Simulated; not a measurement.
# GaO₂ (doublet): inputs that go wrong at a displaced geometry (v1)

3 inputs are run for GaO₂ (doublet) as typed; the log has to tell whether the result can be used and what must change.

Computed with an electronic-structure code, Gaussian basis. Level: the settings change from run to run.

30 further runs of the same task are left out: 9 for a known fault of the program, 6 that didn't finish, 15 set aside as unsound or not needed. Runs told in other sessions of the task aren't counted.

## Step 1: The geometry

The geometry is a PBE0/def2-TZVP stationary point (not a proven minimum) with its atoms shifted at random (size 0.040 Å). No spin-orbit coupling is included. The filled d shell of Ga may be among the frozen orbitals whatever the setting's name suggests.

3 atoms, charge 0, spin multiplicity 2.

Atoms are counted from 1 here; the program's logs count them from 0.

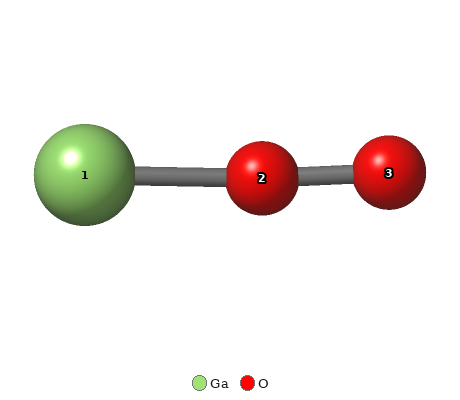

The geometry (gallium green, oxygen red); atoms are numbered from 1 in the order of the file.

## Step 2: Try 1

The input, in.yaml:

```yaml
crystal:
  periodic: [false, false, false]
  atoms:
    - {symbol: Ga, position_ang: [-0.015433, -0.009008, 1.690640]}
    - {symbol: O, position_ang: [-0.016266, -0.025151, -0.177813]}
    - {symbol: O, position_ang: [0.031698, 0.034159, -1.512827]}
basis:
  gaussian: {orbitals: cc-pVDZ, fitting: {mean_field: def2-universal-jkfit}}
magnetization: {spin_polarized: false, initial_magnetization: 1}
correlation: {method: sc_nevpt2, electrons: outside_noble_gas, active_space: {window: {electrons: 3, orbitals: 2}}}
output: {forces: true}
```

Launch:

```console
> dft run in.yaml --threads 1 --pin off --events-out ev --progress --plain --max-ram 2393MiB
```

The log of the run:

```text
Functional definition: HF
  name "HF"
  cite "Fock, Z. Phys. 61, 126 (1930) doi:10.1007/BF01340294"
  parent pbe
  exchange = exact_x
  correlation = 0
420 factors; integrals over basis functions are off by at most 9.0e-2 eV
mean field evaluation 1: about -56403.1080 eV, gradient 1.8e1 eV
mean field evaluation 2: about -56404.2566 eV, gradient 1.0e1 eV
mean field evaluation 4: about -56404.7307 eV, gradient 2.9e0 eV
mean field evaluation 8: about -56404.8120 eV, gradient 7.8e-4 eV
mean field evaluation 16: about -56404.8121 eV, gradient 5.1e-3 eV
mean field evaluation 32: about -56404.7854 eV, gradient 2.9e0 eV
mean field -56404.81252554 eV, -2072.8386277587 hartree, gradient 1.1e-10 eV, S^2 0.750000; 6 other end points of the search recorded, 0 dependent functions left out
reference -56404.81252554 eV, -2072.8386277587 hartree; 24, 23 occupied and 31, 32 virtual orbitals, 420 factors
state -56404.81252554 eV, -2072.8386277587 hartree
state -56404.81252554 eV, -2072.8386277587 hartree; corrected -56415.21784179 eV, -2073.2210160777 hartree
WARN: 1 active orbitals are nearly empty or full. The corrections depend on them more than the energy does, and are more stable in an active space without them
the calculation of the forces begins
Error: an active orbital is full or empty, and SC-NEVPT2 has no forces then: leave it out of the active space
```

Wall time 9.5 s (1 thread of Arm Neoverse V2, shared host).

What is wrong: The run stopped with an error. It says: «an active orbital is full or empty, and SC-NEVPT2 has no forces then: leave it out of the active space». Cure: drop the forces, or choose an active space whose orbitals are all partly filled.

## Step 3: Try 2

The input, in.yaml:

```yaml
crystal:
  periodic: [false, false, false]
  atoms:
    - {symbol: Ga, position_ang: [-0.015433, -0.009008, 1.690640]}
    - {symbol: O, position_ang: [-0.016266, -0.025151, -0.177813]}
    - {symbol: O, position_ang: [0.031698, 0.034159, -1.512827]}
basis:
  gaussian: {orbitals: STO-3G, fitting: {mean_field: def2-universal-jkfit}}
magnetization: {spin_polarized: false, initial_magnetization: 2}
correlation: {method: fic_mrcisd_q_relaxed, electrons: outside_noble_gas, active_space: {window: {electrons: 1, orbitals: 3}}}
```

The command is unchanged.

The log of the run:

```text
Error: a molecule whose nuclei and cores have a total charge of 47 cannot have a net charge of 0 together with 2 unpaired electrons
```

It took 0.03 s on 1 thread of Arm Neoverse V2, shared host.

**Diagnosis.** The run was refused. The number of unpaired electrons doesn't fit the electron count. Cure: make charge and initial_magnetization agree.

## Step 4: Try 3

The input, in.yaml:

```yaml
crystal:
  periodic: [false, false, false]
  atoms:
    - {symbol: Ga, position_ang: [-0.015433, -0.009008, 1.690640]}
    - {symbol: O, position_ang: [-0.016266, -0.025151, -0.177813]}
    - {symbol: O, position_ang: [0.031698, 0.034159, -1.512827]}
basis:
  gaussian: {orbitals: 6-31G}
magnetization: {spin_polarized: false, initial_magnetization: 1}
correlation: {method: fic_mrcisd_q, electrons: outside_noble_gas, active_space: {window: {electrons: 3, orbitals: 3}, states: [{multiplicity: 2, weights: [-1, 1]}]}}
accuracy: high
```

The command is unchanged.

The log of the run:

```text
Error: set 0 asks for 2 states and needs as many positive weights; it has [-1.0, 1.0]
```

It took 0.03 s on 1 thread of Arm Neoverse V2, shared host.

What is wrong: The run was refused. The list of states asked for (weights, spin or count) can't be met. To mend it, mend what the message names.

## Step 5: Summary

```tsv
try	level	ended	cause	time
1	NEVPT2(3,2)/cc-pVDZ	stopped by an error	an active orbital is full or empty, and SC-NEVPT2 has no forces then: leave it out of the active space	9.5 s
2	MRCISD+Q(relaxed)(1,3)/STO-3G	refused	the number of unpaired electrons doesn't fit the electron count	0.03 s
3	MRCISD+Q(3,3)/6-31G	refused	the list of states asked for (weights, spin or count) can't be met	0.03 s
```

1 stopped by an error, 2 refused.
